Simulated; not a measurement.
# Neighbours in ZrS₂, shell by shell

ZrS₂ (space group P3̄m1, No. 164), with a = 3.579 Å and c = 5.540 Å. This is the relaxed structure, by PBEsol with D3(BJ) dispersion.

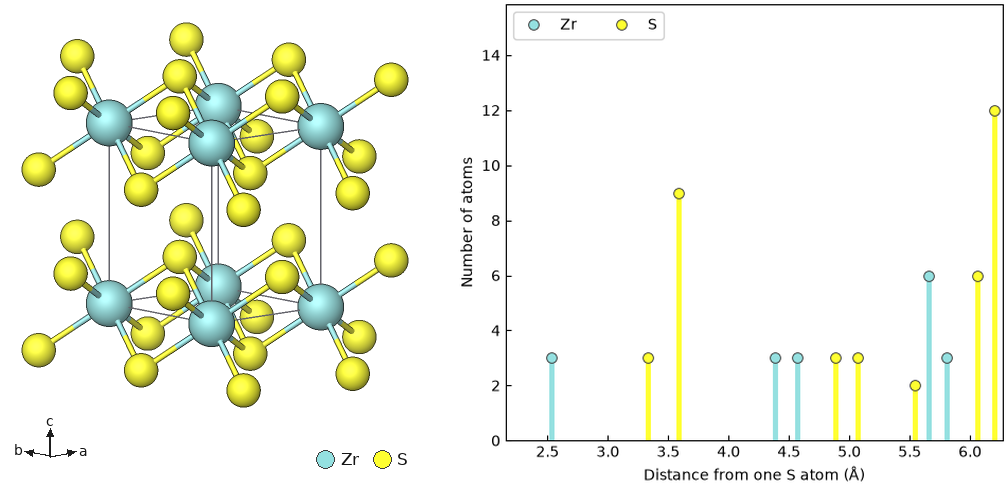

Counting outward from one S, the atoms come in shells: 3 Zr at 2.53 Å, 3 S at 3.33 Å, 9 S at 3.58 Å and 3 Zr at 4.39 Å. These are the distances at which a pair distribution function of the crystal peaks. The nearest other S atoms lie 3.33 Å away, 1.31 times as far as the first shell.

| distance (Å) | element | atoms |
| --- | --- | --- |
| 2.534 | Zr | 3 |
| 3.328 | S | 3 |
| 3.582 | S | 9 |
| 4.385 | Zr | 3 |
| 4.568 | Zr | 3 |
| 4.887 | S | 3 |
| 5.067 | S | 3 |
| 5.540 | S | 2 |
| 5.660 | Zr | 6 |
| 5.803 | Zr | 3 |
| 6.057 | S | 6 |
| 6.201 | S | 12 |

Run time: 12 s on 4 threads of Arm Neoverse N1, shared host (cell relaxation, PBEsol+D3(BJ), ZrS2, 3 atoms, k-mesh 9×9×4, cutoff 420 eV).
